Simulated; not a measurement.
# Sr2CuO3: magnetic states

Aim: for Sr2CuO3, compare magnetic states; the runs are relaxing cell and atoms and single point.

Program: an electronic-structure code. Level of theory: DFT PBEsol+U, scalar-relativistic, plane waves, PAW. These are calculated values, not measurements.

### 1 The system as given

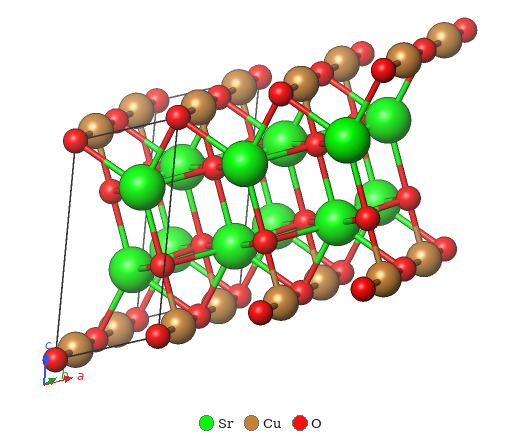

The starting structure, seen slightly off an axis (strontium green, copper orange, oxygen red). 3×1×1 cells are drawn. Atoms on the faces are drawn again on the opposite ones.

Coordinates:

```cif
data_structure
_symmetry_space_group_name_H-M 'Immm'
_symmetry_Int_Tables_number 71
_cell_length_a 3.4990
_cell_length_b 3.9140
_cell_length_c 12.7090
_cell_angle_alpha 90.000
_cell_angle_beta 90.000
_cell_angle_gamma 90.000
_cell_volume 174.05
loop_
_atom_site_label
_atom_site_type_symbol
_atom_site_symmetry_multiplicity
_atom_site_Wyckoff_symbol
_atom_site_fract_x
_atom_site_fract_y
_atom_site_fract_z
_atom_site_occupancy
Sr1 Sr 4 j 0.50000 0.00000 0.14760 1
Cu1 Cu 2 d 0.00000 0.50000 0.00000 1
O1 O 4 j 0.50000 0.00000 0.34600 1
O2 O 2 a 0.00000 0.00000 0.00000 1
```

The structure rests on an entry of the Crystallography Open Database; cell or positions may have been set otherwise for this series.

### 2 Relaxing cell and atoms: Sr2CuO3, moments +−

Contents of input.yaml:

```yaml
crystal:
  lattice:
    - [3.499, 0.0, 0.0]
    - [0.0, 7.828, 0.0]
    - [1.7495, 1.957, 6.3545]
  atoms:
    - { symbol: Sr, position: [0.3524, 0.4262, 0.2952] }
    - { symbol: Sr, position: [0.3524, 0.9262, 0.2952] }
    - { symbol: Sr, position: [0.6476, 0.0738, 0.7048] }
    - { symbol: Sr, position: [0.6476, 0.5738, 0.7048] }
    - { symbol: Cu, position: [0.0, 0.25, 0.0], spin: 1.0 }
    - { symbol: Cu, position: [0.0, 0.75, 0.0], spin: -1.0 }
    - { symbol: O, position: [0.154, 0.327, 0.692] }
    - { symbol: O, position: [0.154, 0.827, 0.692] }
    - { symbol: O, position: [0.846, 0.173, 0.308] }
    - { symbol: O, position: [0.846, 0.673, 0.308] }
    - { symbol: O, position: [0.0, 0.0, 0.0] }
    - { symbol: O, position: [0.0, 0.5, 0.0] }
magnetization:
  spin_polarized: true
scf:
  occupations: { method: gaussian, width: 0.02 }
output:
  forces: true
  stress: true
  populations: true
  write_density: true
  write_potential: true
  elf: true
  volumetric_format: npy
hamiltonian:
  hubbard: { sites: [{ species: Cu, l: d, u_eff: 8.0 }] }
  xc: pbesol
relax:
  f_tol: 0.01
  cell: { stress_tol: 0.05 }
kpoints:
  mp_grid: { grid: [8, 4, 4] }
```

Run with:

```console
$ dft run input.yaml --threads 4 --pin off --max-ram 12288MiB --backend cpu --events-out ev --progress --plain --runs-dir out
```

The log of the run:

```text
Warning: crystal.symmetry: narrowed to the stabiliser of the k-point mesh — unitary ops 4 → 2, anti-unitary 4 → 2; excluded 4 operations that carry a point of the 8×4×4 mesh (shift [0, 0, 0]) off the mesh (the run samples exactly the mesh kpoints.mp_grid names, as under crystal.symmetry.detect: false, and its converged state has the mesh's symmetry, not the crystal's; ε∞, the Born charges and the force constants of a linear response (`dielectric:` by the response, `phonons.method: dfpt`) are averaged over those of the crystal's operations that the state keeps within a tolerance, where `mesh_tensors`, `unaveraged_element` or `gamma_mean_max_change_ev_ang2` stands beside them; a row that `dielectric.field_direction` solves alone is averaged likewise, with nothing beside; a Γ-centred mesh of equal divisions is mapped onto itself by every operation and keeps the whole group, as does a half-shifted one under kpoints.further_shifts: images)
Warning: RAYON_NUM_THREADS=4 ignored (pool sized by the plan → 4); use --threads N
Sr: projections on atomic orbitals take those of the free atom [Ar 3d10] 4s2 4p6 5s2, of charge +0.00 (hamiltonian.pseudopotentials.projection_atoms); the dataset's partial waves leave at most 2.8e-6 of an orbital's norm unspanned inside its sphere
Cu: projections on atomic orbitals take those of the free atom [Ne] 3s2 3p6 3d10 4s1, of charge +0.00 (hamiltonian.pseudopotentials.projection_atoms); the dataset's partial waves leave at most 2.0e-6 of an orbital's norm unspanned inside its sphere
O: projections on atomic orbitals take those of the free atom [He] 2s2 2p4, of charge +0.00 (hamiltonian.pseudopotentials.projection_atoms); the dataset's partial waves leave at most 1.9e-8 of an orbital's norm unspanned inside its sphere
Engine: dft, x86_64-unknown-linux-gnu
Pseudopotentials: kind: paw
Pseudopotential: Sr, paw, valence charge 10, recommended cutoff 420 eV (normal), Sr.paw
Pseudopotential: Cu, paw, valence charge 19, recommended cutoff 420 eV (normal), Cu.paw
Pseudopotential: O, paw, valence charge 6, recommended cutoff 420 eV (normal), O.paw
Functional definition: PBEsol
  exchange = pbesol_x
  correlation = pbesol_c
Crystal: 12 atoms, lattice volume = 174.051 Å³
Basis set: ecut = 420 eV, 3407 PW (Γ), exchange–correlation on 48×108×96 points (8 copies of the dense FFT grid, shifted against one another)
Bands: 70, of which v1, the nominal top of the filled ones, is band 57 counted from 1 (56 counted from 0)
Symmetry: 2 space group operations
k-points: 68 of 128
Non-local potential: Sr, projectors of the file, l = 0: 3, l = 1: 2, l = 2: 2
Non-local potential: Cu, projectors of the file, l = 0: 3, l = 1: 2, l = 2: 3, l = 3: 1
Non-local potential: O, projectors of the file, l = 0: 2, l = 1: 2, l = 2: 1
PAW form: soft (Blöchl's): semilocal exchange-correlation on the pseudo side does not see the compensation charge
PAW frozen core: Sr, regenerated for the run's functional, and the local potential with it (the file was generated under x = pbe(κ = 0.804, μ = 0.2195149727645171), c = pbe(β = 0.06672455060314922))
PAW frozen core: Cu, regenerated for the run's functional, and the local potential with it (the file was generated under x = pbe(κ = 0.804, μ = 0.2195149727645171), c = pbe(β = 0.06672455060314922))
PAW frozen core: O, regenerated for the run's functional, and the local potential with it (the file was generated under x = pbe(κ = 0.804, μ = 0.2195149727645171), c = pbe(β = 0.06672455060314922))
PAW one-centre angular grid: Sr, 110 points (default); XC on 64 Gauss nodes
PAW one-centre angular grid: Cu, 590 points (default); XC on 64 Gauss nodes
PAW one-centre angular grid: O, 110 points (default); XC on 64 Gauss nodes
Initial density: superposition of atomic densities (chi_scale 0.1, normalization cell, long waves kept (reshape's long-wave potential 0.08 eV rms))
Starting moments: Σ|m| = 2 μB on 2 of 12 sites
Initial wavefunctions: pseudopotential atomic-orbital guess
[... 131 lines left out ...]
Magnetization: 0.0000 μB (57.0000 up, 57.0000 down)
Absolute magnetization: 1.4817 μB (∫|ρ↑−ρ↓|, with the PAW one-centre terms)
Spin contamination: 0.6435 ħ² per cell (⟨S²⟩ above its minimum at these occupations)
Per-site moments (μB) at R_I (Å): [(0.003033822906193192, 1.0209247437387694), (-0.003033822906193183, 1.0209247437387692), (0.0030338229061930614, 1.0209247437387694), (-0.0030338229061930514, 1.0209247437387696), (0.4288489333003131, 0.8064956030019905), (-0.42884893330031326, 0.8064956030019904), (0.07801865816787935, 0.8139544739793458), (-0.07801865816787942, 0.8139544739793463), (0.07801865816787956, 0.8139544739793461), (-0.07801865816787955, 0.813954473979346), (6.376612087662871e-16, 0.8064956030019904), (-6.755327226376064e-16, 0.8064956030019904)]
Free energy (F): -30519.047069 eV
Harris-Foulkes:  -30519.047069 eV  (|F-HF|=2.55e-11)
Internal energy: -30519.047069 eV  (E = F + TS)
E sigma→0 (E₀):  -30519.047069 eV
Fermi energy:    9.879894 eV
--- Per-component energies (eV) ---
  E_band       = -1186.449515
  E_kinetic    = 2634.495452
  E_local      = -16010.169952  (includes V_loc(G=0)·N_el)
  E_nonlocal   = 1892.728120
  E_hartree    = 6545.873102
  E_xc         = -1307.664252
  E_vxc        = -1445.680377  (∫ρ·V_xc dr)
  E_hubbard    = 2.624864  (on-site DFT+U / exact-exchange correction)
  E_vhub       = -70.717532  (the Hubbard potential's part of the band-sum identity)
  E_paw        = -14744.030728  (= ΣΔE_a)
  E_vpaw       = -1278.866440  (= ΣTr[D̂ρ^β])
  E_aug_tail   = 0.015216  (compensation charges beyond the density's cutoff)
  E_ewald      = -9534.080413
  E_core_change = 1.161521  (= ΣΔE_core)
  E_smearing   = -0.000000  (= −TS)
  E_closure    = 0.000000  (closes the sum)
  Σ components = -30519.047069   (vs F -30519.047069, Δ=0.00e0)
--- Forces (eV/Å), atoms counted from 1 ---
  atom   1  Sr     0.00000549     0.00001078    -0.00180399
  atom   2  Sr     0.00000549     0.00001078    -0.00180399
  atom   3  Sr    -0.00000549    -0.00001078     0.00180399
  atom   4  Sr    -0.00000549    -0.00001078     0.00180399
  atom   5  Cu     0.00000000     0.00000000     0.00000000
  atom   6  Cu     0.00000000     0.00000000     0.00000000
  atom   7  O      0.00000334     0.00001206    -0.00034057
  atom   8  O      0.00000334     0.00001206    -0.00034057
  atom   9  O     -0.00000334    -0.00001206     0.00034057
  atom  10  O     -0.00000334    -0.00001206     0.00034057
  atom  11  O     -0.00000000    -0.00000000    -0.00000000
  atom  12  O      0.00000000     0.00000000     0.00000000
  max |Σ_I F_I| component: 0.00e0 eV/Å
--- Stress (GPa, compression-positive) ---
        0.002525       0.000073       0.000026
        0.000073       0.011316       0.000092
        0.000026       0.000092       0.006200
  P = ⅓ Tr σ = 0.0067 GPa (0.067 kbar)
--- Band table (eV; the first three rows and the last of 136) ---
[... 4 lines left out ...]
--- Relaxed structure (7 steps of the walk, 6 accepted, 2 SCFs on fresh bases) ---
  F+E_penalty+E_count = -30519.04706879 eV   max|allowed force component| = 1.804e-3 eV/Å   (the final SCF, on the basis selected at the relaxed cell)
  cell:  # Å, volume = 171.1446 Å³
    - [3.4701294506464655, -3.5244541219467065e-6, 8.710056780239023e-7]
    - [-7.884946232237444e-6, 7.820563422881961, 5.0596074893510015e-5]
    - [1.735064335911648, 1.9551801656393046, 6.306385076106676]
  atoms:
    - { symbol: Sr, position: [0.352675243788677, 0.4263431632677288, 0.2946511802772212] }
    - { symbol: Sr, position: [0.352675243788677, 0.9263431632677288, 0.2946511802772212] }
    - { symbol: Sr, position: [0.6473247562113227, 0.07365683673227122, 0.7053488197227789] }
    - { symbol: Sr, position: [0.6473247562113227, 0.5736568367322712, 0.7053488197227789] }
    - { symbol: Cu, position: [-2.117582368135751e-22, 0.25, 0.0] }
    - { symbol: Cu, position: [-2.117582368135751e-22, 0.75, 0.0] }
    - { symbol: O, position: [0.15644653290894045, 0.3282349533250219, 0.6871064743861061] }
    - { symbol: O, position: [0.15644653290894045, 0.828234953325022, 0.6871064743861061] }
    - { symbol: O, position: [0.8435534670910594, 0.17176504667497836, 0.3128935256138939] }
    - { symbol: O, position: [0.8435534670910594, 0.6717650466749784, 0.3128935256138939] }
    - { symbol: O, position: [0.0, 0.0, 0.0] }
    - { symbol: O, position: [0.0, 0.5, 0.0] }
--- Löwdin populations: 12 sites ---
  site symbol       q [e]    m [muB]
     0     Sr      8.3349     0.0023
     1     Sr      8.3349    -0.0023
     2     Sr      8.3349     0.0023
     3     Sr      8.3349    -0.0023
     4     Cu     18.1275     0.3738
     5     Cu     18.1275    -0.3738
     6      O      7.1845     0.1008
     7      O      7.1845    -0.1008
     8      O      7.1845     0.1008
     9      O      7.1845    -0.1008
    10      O      7.1163    -0.0000
    11      O      7.1163    -0.0000
  spilling = 0.012584 (of n_electrons = 114.000000)
```

It took 3.3 min on 4 threads of AMD EPYC 7R43 (Zen 3), shared host; peak memory 1.7 GiB.

Relaxation path:

| step | E - E(step 1) (eV/cell) | largest force component (eV/Å) | pressure (GPa) | volume (Å³) |
| --- | --- | --- | --- | --- |
| 1 | 0.0000 | 0.3494 | -1.34 | 174.05 |
| 2 | 0.0214 | 0.5503 | 2.60 | 167.60 |
| 3 | -0.0426 | 0.1204 | 0.12 | 171.24 |
| 4 | -0.0447 | 0.0530 | 0.14 | 171.16 |
| 5 | -0.0452 | 0.0037 | -0.01 | 171.30 |
| 6 | -0.0453 | 0.0021 | 0.00 | 171.28 |
| 7 | -0.0379 | 0.0021 | -0.07 | 171.28 |
| 8 | -0.0384 | 0.0018 | 0.01 | 171.14 |
| 9 | -0.0380 | 0.0018 | 0.01 | 171.14 |
| 9 | -0.0380 | 0.0018 | 0.01 | 171.14 |

Step 1 is the start. Steps 7, 9 each repeat the geometry before them on a plane-wave basis chosen anew, so the energy can jump there without any move. Step 2 was tried and not accepted.

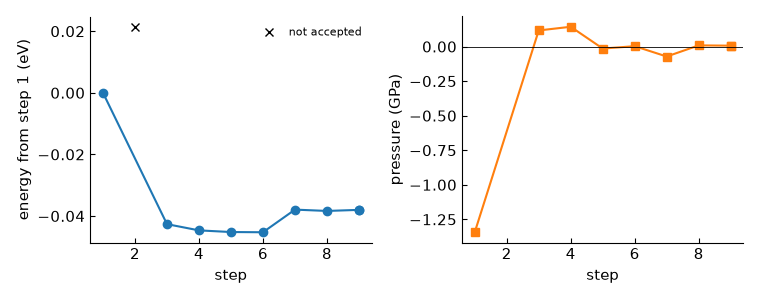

Energy and pressure along the relaxation.

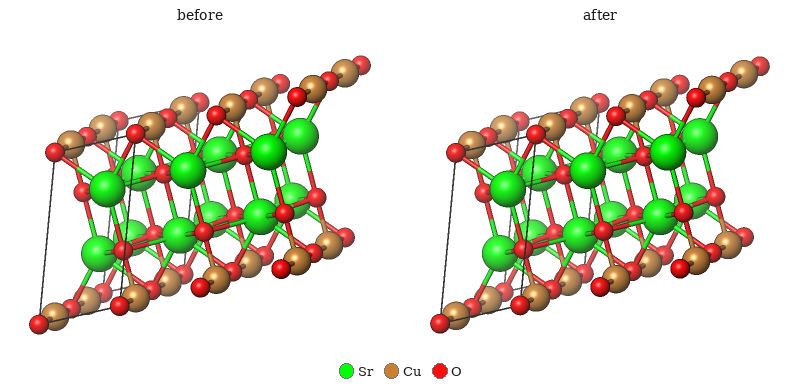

The structure before (left) and after (right) the relaxation, drawn at the same scale. The change is too small to see at this scale.

|  | before | after | change |
| --- | --- | --- | --- |
| a (Å) | 3.499 | 3.470 | -0.8 % |
| b (Å) | 7.828 | 7.821 | -0.1 % |
| c (Å) | 6.875 | 6.827 | -0.7 % |
| α (°) | 73.46 | 73.36 | -0.1 % |
| β (°) | 75.26 | 75.28 | 0.0 % |
| volume (Å³/atom) | 14.50 | 14.26 | -1.7 % |
| shortest distance (Å) | 1.957 | 1.955 | -0.1 % |
| space group (0.01 Å) | Immm | Immm | same |

Site by site:

```
atom  moment in the atom's sphere (μB)  Löwdin electrons
 Sr1                              0.00              8.33
 Sr2                              0.00              8.33
 Sr3                              0.00              8.33
 Sr4                              0.00              8.33
 Cu5                              0.43             18.13
 Cu6                             -0.43             18.13
  O7                              0.08              7.18
  O8                             -0.08              7.18
  O9                              0.08              7.18
 O10                             -0.08              7.18
 O11                              0.00              7.12
 O12                              0.00              7.12
```

The Löwdin counts miss 1.43 of the 114 electrons, which the atomic orbitals do not span, so they are no charges.

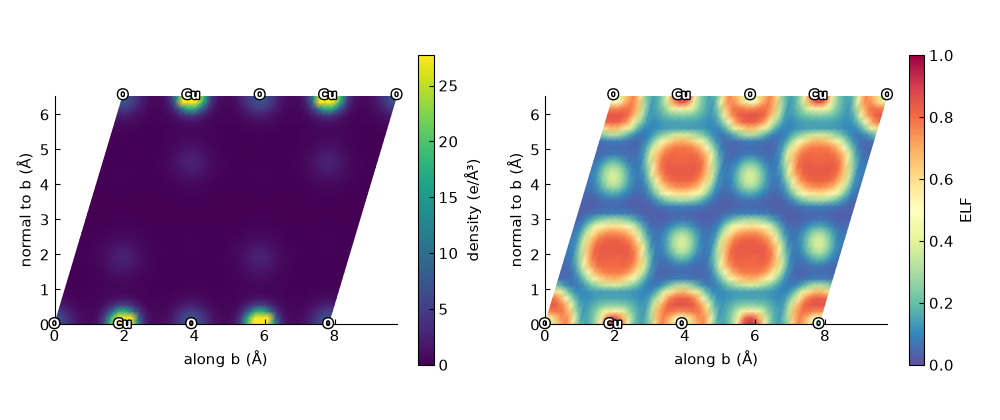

Density (left) and ELF (right) in a lattice plane of the grid's cell (edges 7.82 and 6.83 Å, at 0.000 of the third edge), which holds Cu and O. Only atoms in the plane are labelled; the density scale stops at 27.71 e/Å³. Both are smooth fields of the valence electrons: close to the nuclei they are not physical.

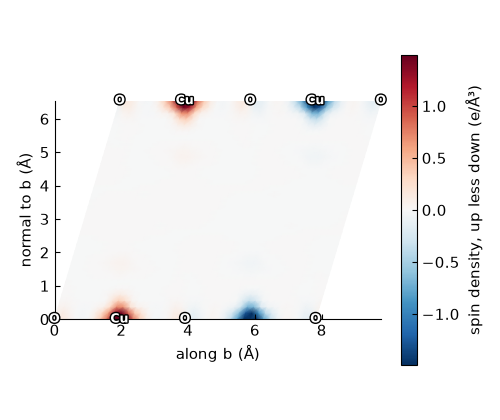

Spin density in a lattice plane of the grid's cell (edges 7.82 and 6.83 Å, at 0.000 of the third edge), which holds Cu and O.

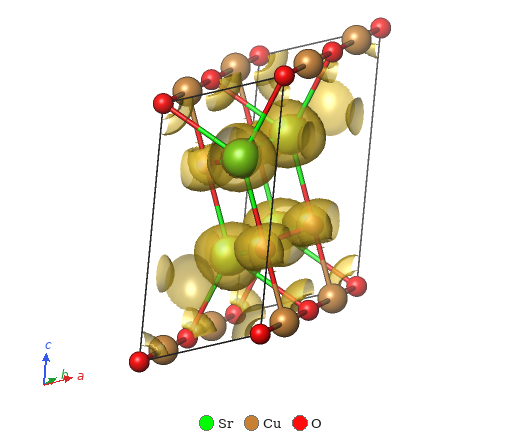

Surface of ELF = 0.79, drawn in one cell.

Outside the cores ELF peaks at 0.86 in the shell around O, 0.6 Å from O; 0.85 beside O, off the lines to its neighbours, 0.6 Å from O.

[end of part 1 of 2]
